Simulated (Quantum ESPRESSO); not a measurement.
**CoSi₂: single-point calculation (part 1 of 2)**

- system: CoSi₂ (3 atoms in the cell)
- method: Kohn-Sham DFT of a periodic cell, PBEsol, DFT+U, GBRV 1.5 PBEsol, spin-polarised (Quantum ESPRESSO 7.5)

The structure derives from an entry of the Crystallography Open Database.

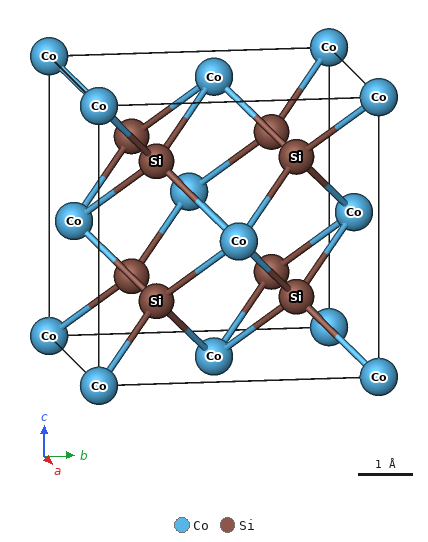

Fig. 1: The structure (ball-and-stick view of the cell 4 times as large as that of the calculation, set on its symmetry axes, seen slightly off an axis).

**Summary**

- outcome: converged
- space group (tolerance 0.01 Å): Fm-3m (225)
- electrons treated: 25
- free energy: −4318.5141 eV
- Fermi energy: 12.719 eV
- gap on the k-point mesh: none (metallic)
- net moment of the cell: 0.00 μB
- integrated absolute moment: 0.00 μB
- pressure: −5.56 GPa
- largest force (length of the vector): under 0.001 eV/Å
- hardware: 2 threads of Arm Neoverse V2, 24 GiB of memory available, shared host
- wall time: 33 s (CPU time 66 s)
- peak memory: 0.3 GiB

Points of doubt noted for this run: coarse mesh. The cell is under a tension of 5.6 GPa at this level, so it is not at its equilibrium volume.

**Input file**
```
&CONTROL
  calculation = 'scf'
  prefix = 'pwscf'
  outdir = './tmp'
  pseudo_dir = './pseudo'
  tprnfor = .true.
  tstress = .true.
  disk_io = 'nowf'
/
&SYSTEM
  ibrav = 0
  A = 3.78726392
  nat = 3
  ntyp = 2
  ecutwfc = 56
  ecutrho = 448
  nbnd = 22
  occupations = 'smearing'
  smearing = 'fd'
  degauss = 0.00367493
  nspin = 2
  starting_magnetization(1) = 0.1176
  starting_magnetization(2) = 0
/
&ELECTRONS
  conv_thr = 6d-10
  electron_maxstep = 120
  mixing_beta = 0.3
/
ATOMIC_SPECIES
Co    58.9332 co_pbesol_v1.2.uspp.F.UPF
Si    28.0850 si_pbesol_v1.uspp.F.UPF
CELL_PARAMETERS alat
   0.0000000000    0.7071067812    0.7071067812
   0.7071067812    0.0000000000    0.7071067812
   0.7071067812    0.7071067812    0.0000000000
ATOMIC_POSITIONS alat
Co     0.0000000000    0.0000000000    0.0000000000
Si     1.0606601718    1.0606601718    1.0606601718
Si     0.3535533906    0.3535533906    0.3535533906
K_POINTS automatic
6 6 6 0 0 0
HUBBARD {ortho-atomic}
U Co-3d 2.0
```

Launched with:
```bash
OMP_NUM_THREADS=1 mpirun -n 2 pw.x -nk 2 -in pw.in > pw.out
```

**The program's output**
```
This program is part of the open-source Quantum ESPRESSO suite
     for quantum simulation of materials; please cite
         "P. Giannozzi et al., J. Phys.:Condens. Matter 21 395502 (2009);
         "P. Giannozzi et al., J. Phys.:Condens. Matter 29 465901 (2017);
         "P. Giannozzi et al., J. Chem. Phys. 152 154105 (2020);
          URL
     in publications or presentations arising from this work. More details at

     Message from routine setup:
     using ibrav=0 with symmetry is DISCOURAGED, use correct ibrav instead

     K-points division:     npool     =       2
     Subspace diagonalization in iterative solution of the eigenvalue problem:
     a serial algorithm will be used

     G-vector sticks info
     --------------------
     sticks:   dense  smooth     PW     G-vecs:    dense   smooth      PW
     Sum        1573     793    241                41391    14649    2445

     Using Slab Decomposition

     bravais-lattice index     =            0
     lattice parameter (alat)  =       7.1569  a.u.
     unit-cell volume          =     259.2139 (a.u.)^3
     number of atoms/cell      =            3
     number of atomic types    =            2
     number of electrons       =        25.00
     number of Kohn-Sham states=           22
     kinetic-energy cutoff     =      56.0000  Ry
     charge density cutoff     =     448.0000  Ry
     scf convergence threshold =      6.0E-10
     mixing beta               =       0.3000
     number of iterations used =            8  plain     mixing
     Exchange-correlation= SLA  PW   PSX  PSC
                           (   1   4  10   8   0   0   0)
     Hubbard projectors: ortho-atomic
     Hubbard parameters of DFT+U (Dudarev formulation) in eV:
     U(Co-3d) =  2.0000

     Internal variables: lda_plus_u =T, lda_plus_u_kind = 0

     Internal variables: orbital_resolved =F, hub_pot_fix =F, apply_U = F

     celldm(1)=   7.156892  celldm(2)=   0.000000  celldm(3)=   0.000000
     celldm(4)=   0.000000  celldm(5)=   0.000000  celldm(6)=   0.000000

     crystal axes: (cart. coord. in units of alat)
               a(1) = (   0.000000   0.707107   0.707107 )
               a(2) = (   0.707107   0.000000   0.707107 )
               a(3) = (   0.707107   0.707107   0.000000 )

     reciprocal axes: (cart. coord. in units 2 pi/alat)
               b(1) = ( -0.707107  0.707107  0.707107 )
               b(2) = (  0.707107 -0.707107  0.707107 )
               b(3) = (  0.707107  0.707107 -0.707107 )

     PseudoPot. # 1 for Co read from file:
     co_pbesol_v1.2.uspp.F.UPF
     Pseudo is Ultrasoft + core correction, Zval = 17.0
     Generated by new atomic code, or converted to UPF format
     Using radial grid of  863 points,  6 beta functions with:
                l(1) =   0
                l(2) =   0
                l(3) =   1
                l(4) =   1
                l(5) =   2
                l(6) =   2
     Q(r) pseudized with  8 coefficients,  rinner =    1.200   1.200   1.200
                                                       1.200   1.200

     PseudoPot. # 2 for Si read from file:
     si_pbesol_v1.uspp.F.UPF
     Pseudo is Ultrasoft + core correction, Zval =  4.0
     Generated by new atomic code, or converted to UPF format
     Using radial grid of  899 points,  6 beta functions with:
                l(1) =   0
                l(2) =   0
                l(3) =   1
                l(4) =   1
                l(5) =   2
                l(6) =   2
     Q(r) pseudized with  8 coefficients,  rinner =    0.900   0.900   0.900
                                                       0.900   0.900

     atomic species   valence    mass     pseudopotential
     Co               17.00    58.93320     Co( 1.00)
     Si                4.00    28.08500     Si( 1.00)

     Starting magnetic structure
     atomic species   magnetization
     Co              0.118
     Si              0.000

     48 Sym. Ops., with inversion, found

   Cartesian axes

     site n.     atom                  positions (alat units)
         1        Co     tau(   1) = (   0.0000000   0.0000000   0.0000000  )
         2        Si     tau(   2) = (   1.0606602   1.0606602   1.0606602  )
         3        Si     tau(   3) = (   0.3535534   0.3535534   0.3535534  )

     number of k points=    16  Fermi-Dirac smearing, width (Ry)=  0.0037
                       cart. coord. in units 2pi/alat
        k(    1) = (   0.0000000   0.0000000   0.0000000), wk =   0.0046296
        k(    2) = (   0.1178511   0.1178511  -0.1178511), wk =   0.0370370
        k(    3) = (   0.2357023   0.2357023  -0.2357023), wk =   0.0370370
        k(    4) = (  -0.3535534  -0.3535534   0.3535534), wk =   0.0185185
        k(    5) = (   0.2357023   0.0000000  -0.0000000), wk =   0.0277778
        k(    6) = (   0.3535534   0.1178511  -0.1178511), wk =   0.1111111
        k(    7) = (  -0.2357023  -0.4714045   0.4714045), wk =   0.1111111
        k(    8) = (  -0.1178511  -0.3535534   0.3535534), wk =   0.1111111
        k(    9) = (   0.0000000  -0.2357023   0.2357023), wk =   0.0555556
        k(   10) = (   0.4714045   0.0000000  -0.0000000), wk =   0.0277778
        k(   11) = (  -0.1178511  -0.5892557   0.5892557), wk =   0.1111111
        k(   12) = (  -0.0000000  -0.4714045   0.4714045), wk =   0.0555556
        k(   13) = (  -0.7071068   0.0000000   0.0000000), wk =   0.0138889
        k(   14) = (  -0.2357023  -0.4714045   0.7071068), wk =   0.1111111
        k(   15) = (  -0.1178511  -0.3535534   0.5892557), wk =   0.1111111
        k(   16) = (  -0.7071068   0.2357023   0.0000000), wk =   0.0555556

     Dense  grid:    41391 G-vectors     FFT dimensions: (  50,  50,  50)

     Smooth grid:    14649 G-vectors     FFT dimensions: (  36,  36,  36)

     Check: negative core charge=   -0.000010
     Generating pointlists ...
     new r_m :   0.2526 (alat units)  1.8079 (a.u.) for type    1
     new r_m :   0.2526 (alat units)  1.8079 (a.u.) for type    2

     Initial potential from superposition of free atoms

     starting charge      23.9987, renormalised to      25.0000

     STARTING HUBBARD OCCUPATIONS:

     =================== HUBBARD OCCUPATIONS ===================
     ------------------------ ATOM    1 ------------------------
     Tr[ns(  1)] (up, down, total) =   5.00000  2.00000  7.00000
     Atomic magnetic moment for atom   1 =   3.00000
     SPIN  1
     eigenvalues:
       1.000  1.000  1.000  1.000  1.000
     eigenvectors (columns):
       1.000  0.000  0.000  0.000  0.000
       0.000  1.000  0.000  0.000  0.000
       0.000  0.000  1.000  0.000  0.000
       0.000  0.000  0.000  1.000  0.000
       0.000  0.000  0.000  0.000  1.000
     occupation matrix ns (before diag.):
       1.000  0.000  0.000  0.000  0.000
       0.000  1.000  0.000  0.000  0.000
       0.000  0.000  1.000  0.000  0.000
       0.000  0.000  0.000  1.000  0.000
       0.000  0.000  0.000  0.000  1.000
     SPIN  2
     eigenvalues:
       0.400  0.400  0.400  0.400  0.400
     eigenvectors (columns):
       1.000  0.000  0.000  0.000  0.000
       0.000  1.000  0.000  0.000  0.000
       0.000  0.000  1.000  0.000  0.000
       0.000  0.000  0.000  1.000  0.000
       0.000  0.000  0.000  0.000  1.000
     occupation matrix ns (before diag.):
       0.400  0.000  0.000  0.000  0.000
       0.000  0.400  0.000  0.000  0.000
       0.000  0.000  0.400  0.000  0.000
       0.000  0.000  0.000  0.400  0.000
       0.000  0.000  0.000  0.000  0.400

     Number of occupied Hubbard levels =    7.0000

     Atomic wfc used for Hubbard projectors are orthogonalized

     Starting wfcs are   21 randomized atomic wfcs +    1 random wfcs

     Self-consistent Calculation

     iteration #  1     ecut=    56.00 Ry     beta= 0.30
     Davidson diagonalization with overlap
     ethr =  1.00E-02,  avg # of iterations =  5.5

     =================== HUBBARD OCCUPATIONS ===================
     ------------------------ ATOM    1 ------------------------
     Tr[ns(  1)] (up, down, total) =   2.76505  1.19101  3.95605
     Atomic magnetic moment for atom   1 =   1.57404
     SPIN  1
     eigenvalues:
       0.520  0.520  0.520  0.602  0.602
     eigenvectors (columns):
      -0.000 -0.000 -0.000  0.134 -0.991
      -0.221 -0.945  0.240 -0.000  0.000
      -0.652  0.326  0.684 -0.000  0.000
       0.000  0.000  0.000 -0.991 -0.134
       0.725  0.005  0.689  0.000 -0.000
     occupation matrix ns (before diag.):
       0.602 -0.000 -0.000  0.000  0.000
      -0.000  0.520 -0.000  0.000  0.000
      -0.000 -0.000  0.520  0.000  0.000
       0.000  0.000  0.000  0.602 -0.000
       0.000  0.000  0.000 -0.000  0.520
     SPIN  2
     eigenvalues:
       0.157  0.157  0.292  0.292  0.292
     eigenvectors (columns):
       0.230 -0.973 -0.000  0.000  0.000
       0.000 -0.000  0.223  0.261 -0.939
       0.000 -0.000  0.667  0.661  0.343
      -0.973 -0.230  0.000 -0.000 -0.000
      -0.000  0.000 -0.710  0.703  0.027
     occupation matrix ns (before diag.):
       0.157 -0.000 -0.000  0.000  0.000
      -0.000  0.292 -0.000  0.000  0.000
      -0.000 -0.000  0.292  0.000  0.000
       0.000  0.000  0.000  0.157 -0.000
       0.000  0.000  0.000 -0.000  0.292

     Number of occupied Hubbard levels =    3.9561

     total energy              =    -312.17735157 Ry
     estimated scf accuracy    <      14.24887698 Ry

     total magnetization       =     1.46 Bohr mag/cell
     absolute magnetization    =     1.82 Bohr mag/cell

     iteration #  2     ecut=    56.00 Ry     beta= 0.30
     Davidson diagonalization with overlap
     ethr =  1.00E-02,  avg # of iterations =  3.1

     total energy              =    -316.71386290 Ry
     estimated scf accuracy    <      13.85383724 Ry

     total magnetization       =     0.17 Bohr mag/cell
     absolute magnetization    =     0.18 Bohr mag/cell

     iteration #  3     ecut=    56.00 Ry     beta= 0.30
     Davidson diagonalization with overlap
     ethr =  1.00E-02,  avg # of iterations =  2.0

     total energy              =    -317.39587456 Ry
     estimated scf accuracy    <       1.79693561 Ry

     total magnetization       =     0.18 Bohr mag/cell
     absolute magnetization    =     0.49 Bohr mag/cell

     iteration #  4     ecut=    56.00 Ry     beta= 0.30
     Davidson diagonalization with overlap
     ethr =  7.19E-03,  avg # of iterations =  1.0

     total energy              =    -317.66355480 Ry
     estimated scf accuracy    <       0.89705278 Ry

     total magnetization       =     0.24 Bohr mag/cell
     absolute magnetization    =     0.56 Bohr mag/cell

     iteration #  5     ecut=    56.00 Ry     beta= 0.30
     Davidson diagonalization with overlap
     ethr =  3.59E-03,  avg # of iterations =  1.9

     total energy              =    -317.12009892 Ry
     estimated scf accuracy    <       3.21681416 Ry

     total magnetization       =     0.08 Bohr mag/cell
     absolute magnetization    =     0.20 Bohr mag/cell

     iteration #  6     ecut=    56.00 Ry     beta= 0.30
     Davidson diagonalization with overlap
     ethr =  3.59E-03,  avg # of iterations =  1.9

     total energy              =    -317.41237692 Ry
     estimated scf accuracy    <       0.02778713 Ry

     total magnetization       =     0.14 Bohr mag/cell
     absolute magnetization    =     0.35 Bohr mag/cell

     iteration #  7     ecut=    56.00 Ry     beta= 0.30
     Davidson diagonalization with overlap
     ethr =  1.11E-04,  avg # of iterations =  2.4

     total energy              =    -317.41301044 Ry
     estimated scf accuracy    <       0.05405985 Ry

     total magnetization       =     0.14 Bohr mag/cell
     absolute magnetization    =     0.37 Bohr mag/cell

     iteration #  8     ecut=    56.00 Ry     beta= 0.30
     Davidson diagonalization with overlap
     ethr =  1.11E-04,  avg # of iterations =  2.0

     total energy              =    -317.40911815 Ry
     estimated scf accuracy    <       0.23381374 Ry

     total magnetization       =     0.10 Bohr mag/cell
     absolute magnetization    =     0.21 Bohr mag/cell

     iteration #  9     ecut=    56.00 Ry     beta= 0.30
     Davidson diagonalization with overlap
     ethr =  1.11E-04,  avg # of iterations =  1.0

     total energy              =    -317.40400323 Ry
     estimated scf accuracy    <       0.08722259 Ry

     total magnetization       =     0.10 Bohr mag/cell
     absolute magnetization    =     0.19 Bohr mag/cell

     iteration # 10     ecut=    56.00 Ry     beta= 0.30
     Davidson diagonalization with overlap
     ethr =  1.11E-04,  avg # of iterations =  1.1

     total energy              =    -317.40172862 Ry
     estimated scf accuracy    <       0.01761963 Ry

     total magnetization       =     0.05 Bohr mag/cell
     absolute magnetization    =     0.07 Bohr mag/cell

     iteration # 11     ecut=    56.00 Ry     beta= 0.30
     Davidson diagonalization with overlap
     ethr =  7.05E-05,  avg # of iterations =  1.8

     total energy              =    -317.40462478 Ry
     estimated scf accuracy    <       0.00441775 Ry

     total magnetization       =     0.02 Bohr mag/cell
     absolute magnetization    =     0.03 Bohr mag/cell

     iteration # 12     ecut=    56.00 Ry     beta= 0.30
     Davidson diagonalization with overlap
     ethr =  1.77E-05,  avg # of iterations =  1.1

     total energy              =    -317.40501821 Ry
     estimated scf accuracy    <       0.00021240 Ry

     total magnetization       =     0.03 Bohr mag/cell
     absolute magnetization    =     0.03 Bohr mag/cell

     iteration # 13     ecut=    56.00 Ry     beta= 0.30
     Davidson diagonalization with overlap
     ethr =  8.50E-07,  avg # of iterations =  3.2

     total energy              =    -317.40458559 Ry
     estimated scf accuracy    <       0.00328505 Ry

     total magnetization       =     0.03 Bohr mag/cell
     absolute magnetization    =     0.04 Bohr mag/cell

     iteration # 14     ecut=    56.00 Ry     beta= 0.30
     Davidson diagonalization with overlap
     ethr =  8.50E-07,  avg # of iterations =  2.1

     total energy              =    -317.40492974 Ry
     estimated scf accuracy    <       0.00000621 Ry

     total magnetization       =     0.01 Bohr mag/cell
     absolute magnetization    =     0.01 Bohr mag/cell

     iteration # 15     ecut=    56.00 Ry     beta= 0.30
     Davidson diagonalization with overlap
     ethr =  2.48E-08,  avg # of iterations =  2.0

     total energy              =    -317.40493468 Ry
     estimated scf accuracy    <       0.00002883 Ry

     total magnetization       =     0.01 Bohr mag/cell
     absolute magnetization    =     0.01 Bohr mag/cell
```
